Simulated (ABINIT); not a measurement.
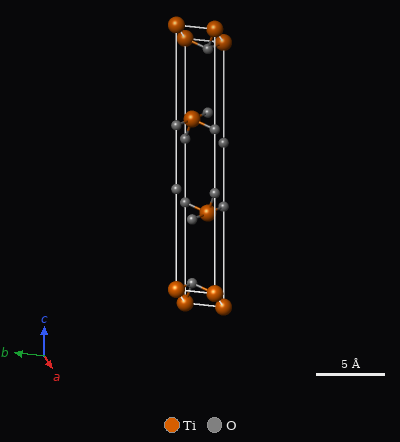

*The structure (ball-and-stick view of the cell 3 times as large as that of the calculation, set on its symmetry axes, seen at an oblique angle). An atom can appear more than once, as a periodic image.*

Near neighbours in the periodic cell (some may lie outside the picture): Ti has 6 O at 1.98 Å; O has 3 Ti at 1.98 Å.

Rpa calculation of TiO₂ (part 1 of 3)

System: TiO₂ (R-3m, 3 atoms in the cell).
Method: Kohn-Sham DFT of a periodic cell, LDA, PseudoDojo NC SR LDA v0.4.1 standard, RPA, no spin polarisation (ABINIT 10.8.3).

The structure derives from a Materials Project entry.

**The input**
```
# Datasets
ndtset 3

# Pseudopotentials
pp_dirpath "./"
pseudos "Ti.upf, O.upf"

# Structure
acell 3*1.0
rprim
     2.8295458887     1.6336390804    13.1932068333
    -2.8295458887     1.6336390804    13.1932068333
     0.0000000000    -3.2672781610    13.1932068333
ntypat 2
znucl 22 8
natom 3
typat 1 2 2
xred
            0.0            0.0            0.0
   0.3795330000   0.3795330000   0.3795330000
   0.6204670000   0.6204670000   0.6204670000

# Plane-wave basis
ecut 35.0

# k points
kptopt 1
ngkpt 4 4 4
nshiftk 1
shiftk 0.0 0.0 0.0
istwfk *1

# Exchange and correlation
ixc 7

# Bands and occupations
occopt 1

# SCF cycle
nstep 80
diemac 6.0

# Output
iomode 3
prteig 0
prtebands 0

# Dataset 1: ground state
nband1 12
tolvrs1 1.0e-12
prtden1 1
prtwf1 0

# Dataset 2: empty bands at fixed density
iscf2 -2
getden2 1
nband2 176
nbdbuf2 16
tolwfr2 1.0e-12
nstep2 120
prtden2 0

# Dataset 3: screening
optdriver3 3
getwfk3 2
nband3 160
ecuteps3 8.0
ecutwfn3 21.0
inclvkb3 2
gwcalctyp3 1
gwrpacorr3 1
nfreqim3 12
```

Command:
```bash
mpirun --bind-to none -np 4 abinit run.abi > log 2>&1
```

**Log**
```
.Version 10.8.3 of ABINIT
 DATASET    1 : space group R-3 m (#166); Bravais hR (rhombohedral)
================================================================================
 Values of the parameters that define the memory need for DATASET  1.
     intxc =       0    ionmov =       0      iscf =       7    lmnmax =       6
     lnmax =       6     mgfft =      75  mpssoang =       3    mqgrid =    3001
     natom =       3  nloc_mem =       1    nspden =       1   nspinor =       1
    nsppol =       1      nsym =      12    n1xccc =    2501    ntypat =       2
    occopt =       1   xclevel =       1
       mpw =        3645          nfft =      421875          nkpt =          13
================================================================================
================================================================================

 DATASET    2 : space group R-3 m (#166); Bravais hR (rhombohedral)
================================================================================
 Values of the parameters that define the memory need for DATASET  2.
     intxc =       0    ionmov =       0      iscf =      -2    lmnmax =       6
     lnmax =       6     mgfft =      75  mpssoang =       3    mqgrid =    3001
     natom =       3  nloc_mem =       1    nspden =       1   nspinor =       1
    nsppol =       1      nsym =      12    n1xccc =    2501    ntypat =       2
    occopt =       1   xclevel =       1
       mpw =        3645          nfft =      421875          nkpt =          13
================================================================================
================================================================================

 DATASET    3 : space group R-3 m (#166); Bravais hR (rhombohedral)
================================================================================
 Values of the parameters that define the memory need for DATASET  3.
     intxc =       0    ionmov =       0      iscf =       7    lmnmax =       6
     lnmax =       6     mgfft =      60  mpssoang =       3    mqgrid =    3001
     natom =       3  nloc_mem =       1    nspden =       1   nspinor =       1
    nsppol =       1      nsym =      12    n1xccc =    2501    ntypat =       2
    occopt =       1   xclevel =       1
       mpw =        1696          nfft =      216000          nkpt =          13
================================================================================
================================================================================

--------------------------------------------------------------------------------
------------- Echo of variables that govern the present computation ------------
--------------------------------------------------------------------------------
 -outvars: echo values of preprocessed input variables --------
            acell      1.0000000000E+00  1.0000000000E+00  1.0000000000E+00 Bohr
              amu      4.78800000E+01  1.59994000E+01
           diemac      6.00000000E+00
             ecut1     3.50000000E+01 Hartree
             ecut2     3.50000000E+01 Hartree
             ecut3     2.10000000E+01 Hartree
          ecuteps1     0.00000000E+00 Hartree
          ecuteps2     0.00000000E+00 Hartree
          ecuteps3     8.00000000E+00 Hartree
          ecutwfn1     0.00000000E+00 Hartree
          ecutwfn2     0.00000000E+00 Hartree
          ecutwfn3     2.10000000E+01 Hartree
           getden1          0
           getden2          1
           getden3          0
           getwfk1          0
           getwfk2          0
           getwfk3          2
        gwcalctyp1          0
        gwcalctyp2          0
        gwcalctyp3          1
        gwrpacorr1          0
        gwrpacorr2          0
        gwrpacorr3          1
             iscf1          7
             iscf2         -2
             iscf3          7
              ixc           7
           jdtset        1    2    3
         kptrlatt        4    0    0      0    4    0      0    0    4
          kptrlen      2.26363671E+01
            natom           3
            nband1         12
            nband2        176
            nband3        160
           nbdbuf1          0
           nbdbuf2         16
           nbdbuf3          0
           ndtset           3
          nfreqim1         -1
          nfreqim2         -1
          nfreqim3         12
            ngfft1         75      75      75
            ngfft2         75      75      75
            ngfft3         60      60      60
             nkpt          13
           npweps1          0
           npweps2          0
           npweps3        407
            nstep1         80
            nstep2        120
            nstep3         80
             nsym          12
           ntypat           2
        optdriver1          0
        optdriver2          0
        optdriver3          3
           prtden1          1
           prtden2          0
           prtden3          1
        prtebands           0
           prteig           0
            prtwf1          0
            prtwf2          1
            prtwf3          1
            rprim      2.8295458887E+00  1.6336390804E+00  1.3193206833E+01
                      -2.8295458887E+00  1.6336390804E+00  1.3193206833E+01
                       0.0000000000E+00 -3.2672781610E+00  1.3193206833E+01
          spgroup         166
           tolvrs1     1.00000000E-12
           tolvrs2     0.00000000E+00
           tolvrs3     0.00000000E+00
           tolwfr1     0.00000000E+00
           tolwfr2     1.00000000E-12
           tolwfr3     0.00000000E+00
            typat      1  2  2
           xangst      0.0000000000E+00  0.0000000000E+00  0.0000000000E+00
                       3.3024069894E-17 -4.0168086023E-11  7.9491794611E+00
                      -3.3024069894E-17 -6.5667482344E-11  1.2995453709E+01
            xcart      0.0000000000E+00  0.0000000000E+00  0.0000000000E+00
                       6.2406447663E-17 -7.5906681585E-11  1.5021772107E+01
                      -6.2406447663E-17 -1.2409355701E-10  2.4557848393E+01
             xred      0.0000000000E+00  0.0000000000E+00  0.0000000000E+00
                       3.7953300000E-01  3.7953300000E-01  3.7953300000E-01
                       6.2046700000E-01  6.2046700000E-01  6.2046700000E-01
            znucl       22.00000    8.00000

================================================================================

 chkinp: Checking input parameters for consistency, jdtset=   1.

 chkinp: Checking input parameters for consistency, jdtset=   2.

 chkinp: Checking input parameters for consistency, jdtset=   3.

================================================================================
== DATASET  1 ==================================================================

--- !DatasetInfo
iteration_state: {dtset: 1, }
dimensions: {natom: 3, nkpt: 13, mband: 12, nsppol: 1, nspinor: 1, nspden: 1, mpw: 3645, }
cutoff_energies: {ecut:  35.0, pawecutdg:  -1.0, }
electrons: {nelect:   2.40000000E+01, charge:   0.00000000E+00, occopt:   1.00000000E+00, tsmear:   1.00000000E-02, }
meta: {optdriver: 0, ionmov: 0, optcell: 0, iscf: 7, paral_kgb: 0, }
...

 Exchange-correlation functional for the present dataset will be:
  LDA: Perdew-Wang 92 LSD fit to Ceperley-Alder data - ixc=7
  J.P.Perdew and Y.Wang, PRB 45, 13244 (1992)

 Real(R)+Recip(G) space primitive vectors, cartesian coordinates (Bohr,Bohr^-1):
 R(1)=  2.8295459  1.6336391 13.1932068  G(1)=  0.1767068  0.1020217  0.0252655
 R(2)= -2.8295459  1.6336391 13.1932068  G(2)= -0.1767068  0.1020217  0.0252655
 R(3)=  0.0000000 -3.2672782 13.1932068  G(3)=  0.0000000 -0.2040434  0.0252655
 Unit cell volume ucvol=  3.6591017E+02 bohr^3
 Angles (23,13,12)=  2.40315567E+01  2.40315567E+01  2.40315567E+01 degrees

 getcut: wavevector=  0.0000  0.0000  0.0000  ngfft=  75  75  75
         ecut(hartree)=     35.000   => boxcut(ratio)=   2.04462

--- Pseudopotential description ------------------------------------------------
- pspini: atom type   1  psp file is ./Ti.upf
  22.00000  12.00000  180309                  znucl, zion, pspdat
12 -1012 2 -1 1568                            pspcod,pspxc,lmax,lloc,mmax
     nproj     2     2     2

- pspini: atom type   2  psp file is ./O.upf
   8.00000   6.00000  201201                  znucl, zion, pspdat
12 -1012 2 -1 926                             pspcod,pspxc,lmax,lloc,mmax
     nproj     2     2     1

   6.57475292E+02                                ecore*ucvol(ha*bohr**3)
--------------------------------------------------------------------------------

================================================================================

--- !BeginCycle
iteration_state: {dtset: 1, }
solver: {iscf: 7, nstep: 80, nline: 4, wfoptalg: 0, }
tolerances: {tolvrs: 1.00E-12, }
...

     iter   Etot(hartree)      deltaE(h)  residm     vres2
 ETOT  1  -92.064992314677    -9.206E+01 2.184E-01 5.685E+03
 ETOT  2  -88.885052195265     3.180E+00 1.093E-01 9.258E+04
 ETOT  3  -92.469755933639    -3.585E+00 6.519E-02 2.915E+02
 ETOT  4  -92.491104345670    -2.135E-02 4.774E-02 4.071E+02
 ETOT  5  -92.518672764641    -2.757E-02 2.244E-02 1.858E+01
 ETOT  6  -92.522810994015    -4.138E-03 1.373E-02 9.161E+00
 ETOT  7  -92.523791004535    -9.800E-04 7.696E-03 8.593E-01
 ETOT  8  -92.523931295505    -1.403E-04 9.357E-04 1.567E-01
 ETOT  9  -92.523966668934    -3.537E-05 5.902E-05 1.466E-02
 ETOT 10  -92.523974406949    -7.738E-06 5.936E-05 4.131E-03
 ETOT 11  -92.523976127302    -1.720E-06 4.229E-06 9.534E-04
 ETOT 12  -92.523976645542    -5.182E-07 4.461E-06 4.097E-05
 ETOT 13  -92.523976769030    -1.235E-07 3.508E-07 9.461E-05
 ETOT 14  -92.523976803268    -3.424E-08 3.490E-07 2.832E-05
 ETOT 15  -92.523976813210    -9.942E-09 2.934E-08 1.519E-06
 ETOT 16  -92.523976815846    -2.636E-09 2.762E-08 1.033E-07
 ETOT 17  -92.523976816533    -6.865E-10 2.466E-09 4.574E-07
 ETOT 18  -92.523976816736    -2.033E-10 2.201E-09 1.306E-07
 ETOT 19  -92.523976816812    -7.607E-11 2.086E-10 5.255E-08
 ETOT 20  -92.523976816831    -1.826E-11 1.767E-10 2.983E-08
 ETOT 21  -92.523976816818     1.296E-11 1.768E-11 4.352E-08
 ETOT 22  -92.523976816842    -2.493E-11 1.408E-11 4.321E-09
 ETOT 23  -92.523976816824     1.843E-11 1.385E-12 1.704E-09
 ETOT 24  -92.523976816838    -1.427E-11 9.800E-13 1.777E-09
 ETOT 25  -92.523976816828     9.976E-12 9.965E-14 1.696E-09
 ETOT 26  -92.523976816823     4.960E-12 7.482E-14 4.051E-09
 ETOT 27  -92.523976816825    -1.407E-12 9.310E-15 3.758E-10
 ETOT 28  -92.523976816842    -1.674E-11 6.113E-15 1.530E-10
 ETOT 29  -92.523976816829     1.226E-11 7.100E-16 1.081E-12
 ETOT 30  -92.523976816817     1.239E-11 5.125E-16 7.083E-13

 At SCF step   30       vres2   =  7.08E-13 < tolvrs=  1.00E-12 =>converged.

 Cartesian components of stress tensor (hartree/bohr^3)
  sigma(1 1)=  3.46050636E-04  sigma(3 2)=  2.65633313E-14
  sigma(2 2)=  3.46050637E-04  sigma(3 1)=  0.00000000E+00
  sigma(3 3)=  2.17555615E-04  sigma(2 1)=  0.00000000E+00

--- !ResultsGS
iteration_state: {dtset: 1, }
comment   : Summary of ground state results
lattice_vectors:
- [  2.8295459,   1.6336391,  13.1932068, ]
- [ -2.8295459,   1.6336391,  13.1932068, ]
- [  0.0000000,  -3.2672782,  13.1932068, ]
lattice_lengths: [  13.59176,   13.59176,   13.59176, ]
lattice_angles: [ 24.032,  24.032,  24.032, ] # degrees, (23, 13, 12)
lattice_volume:   3.6591017E+02
convergence: {deltae:  1.239E-11, res2:  7.083E-13, residm:  5.125E-16, diffor: null, }
etotal    :  -9.25239768E+01
entropy   :   0.00000000E+00
fermie    :  -3.86987094E-02
cartesian_stress_tensor: # hartree/bohr^3
- [  3.46050636E-04,   0.00000000E+00,   0.00000000E+00, ]
- [  0.00000000E+00,   3.46050637E-04,   2.65633313E-14, ]
- [  0.00000000E+00,   2.65633313E-14,   2.17555615E-04, ]
pressure_GPa:  -8.9210E+00
xred      :
- [  0.0000E+00,   0.0000E+00,   0.0000E+00, Ti]
- [  3.7953E-01,   3.7953E-01,   3.7953E-01,  O]
- [  6.2047E-01,   6.2047E-01,   6.2047E-01,  O]
cartesian_forces: # hartree/bohr
- [ -2.31296463E-18,   6.08852667E-18,  -1.15648232E-18, ]
- [  4.25612091E-18,  -1.20482416E-19,  -1.71926650E-02, ]
- [ -1.94315628E-18,  -5.96804425E-18,   1.71926650E-02, ]
force_length_stats: {min:   6.61493868E-18, max:   1.71926650E-02, mean:   1.14617766E-02, }
...

 Integrated electronic density in atomic spheres:
 ------------------------------------------------
 Atom  Sphere_radius  Integrated_density
    1        2.00000          9.42633490
    2        2.00000          6.20545328
    3        2.00000          6.20545328
================================================================================

 ----iterations are completed or convergence reached----

 Mean square residual over all n,k,spin=   82.297E-19; max=  51.247E-17
 reduced coordinates (array xred) for    3 atoms
       0.000000000000      0.000000000000      0.000000000000
       0.379533000000      0.379533000000      0.379533000000
       0.620467000000      0.620467000000      0.620467000000
 rms dE/dt=  1.8520E-01; max dE/dt=  2.2683E-01; dE/dt below (all hartree)
    1       0.000000000000      0.000000000000      0.000000000000
    2       0.226826384797      0.226826384797      0.226826384797
    3      -0.226826384797     -0.226826384797     -0.226826384797

 cartesian coordinates (angstrom) at end:
    1      0.00000000000000     0.00000000000000     0.00000000000000
    2      0.00000000000000    -0.00000000004017     7.94917946110970
    3     -0.00000000000000    -0.00000000006567    12.99545370941750

 cartesian forces (hartree/bohr) at end:
    1     -0.00000000000000     0.00000000000000    -0.00000000000000
    2      0.00000000000000    -0.00000000000000    -0.01719266495727
    3     -0.00000000000000    -0.00000000000000     0.01719266495727
 frms,max,avg= 8.1047000E-03 1.7192665E-02   0.000E+00  0.000E+00  0.000E+00 h/b

 cartesian forces (eV/Angstrom) at end:
    1     -0.00000000000000     0.00000000000000    -0.00000000000000
    2      0.00000000000000    -0.00000000000000    -0.88408237813014
    3     -0.00000000000000    -0.00000000000000     0.88408237813014
 frms,max,avg= 4.1676043E-01 8.8408238E-01   0.000E+00  0.000E+00  0.000E+00 e/A
 length scales=  1.000000000000  1.000000000000  1.000000000000 bohr
              =  0.529177210544  0.529177210544  0.529177210544 angstroms
 Fermi (or HOMO) energy (hartree) =  -0.03870   Average Vxc (hartree)=  -0.29778
 Eigenvalues (hartree) for nkpt=  13  k points:
 kpt#   1, nband= 12, wtk=  0.01563, kpt=  0.0000  0.0000  0.0000 (reduced coord)
  -2.08639   -1.22589   -1.21607   -1.21607   -0.66432   -0.59714   -0.17152   -0.17030
  -0.17030   -0.06057   -0.04397   -0.04397
 prteigrs : prtvol=0 or 1, do not print more k-points.

--- !EnergyTerms
iteration_state     : {dtset: 1, }
comment             : Components of total free energy in Hartree
kinetic             :  4.48351748642336E+01
hartree             :  6.47188316420049E+01
xc                  : -1.67994581121741E+01
Ewald energy        : -1.62804937599189E+01
psp_core            :  1.79682159823751E+00
local_psp           : -1.66171423647908E+02
non_local_psp       : -4.62342940129205E+00
total_energy        : -9.25239768168169E+01
total_energy_eV     : -2.51770567017660E+03
band_energy         : -1.54169384616957E+01
...

 Cartesian components of stress tensor (hartree/bohr^3)
  sigma(1 1)=  3.46050636E-04  sigma(3 2)=  2.65633313E-14
  sigma(2 2)=  3.46050637E-04  sigma(3 1)=  0.00000000E+00
  sigma(3 3)=  2.17555615E-04  sigma(2 1)=  0.00000000E+00

-Cartesian components of stress tensor (GPa)         [Pressure= -8.9210E+00 GPa]
- sigma(1 1)=  1.01811612E+01  sigma(3 2)=  7.81520188E-10
- sigma(2 2)=  1.01811612E+01  sigma(3 1)=  0.00000000E+00
- sigma(3 3)=  6.40070717E+00  sigma(2 1)=  0.00000000E+00

================================================================================
== DATASET  2 ==================================================================

--- !DatasetInfo
iteration_state: {dtset: 2, }
dimensions: {natom: 3, nkpt: 13, mband: 176, nsppol: 1, nspinor: 1, nspden: 1, mpw: 3645, }
cutoff_energies: {ecut:  35.0, pawecutdg:  -1.0, }
electrons: {nelect:   2.40000000E+01, charge:   0.00000000E+00, occopt:   1.00000000E+00, tsmear:   1.00000000E-02, }
meta: {optdriver: 0, ionmov: 0, optcell: 0, iscf: -2, paral_kgb: 0, }
...

 mkfilename : getden/=0, take file _DEN from output of DATASET   1.

 Exchange-correlation functional for the present dataset will be:
  LDA: Perdew-Wang 92 LSD fit to Ceperley-Alder data - ixc=7
  J.P.Perdew and Y.Wang, PRB 45, 13244 (1992)
```

Run time: the ABINIT run behind this (3 atoms in its input) took 16 min on 4 MPI ranks of Arm Neoverse V2. The host was shared with other jobs, which can slow a run.
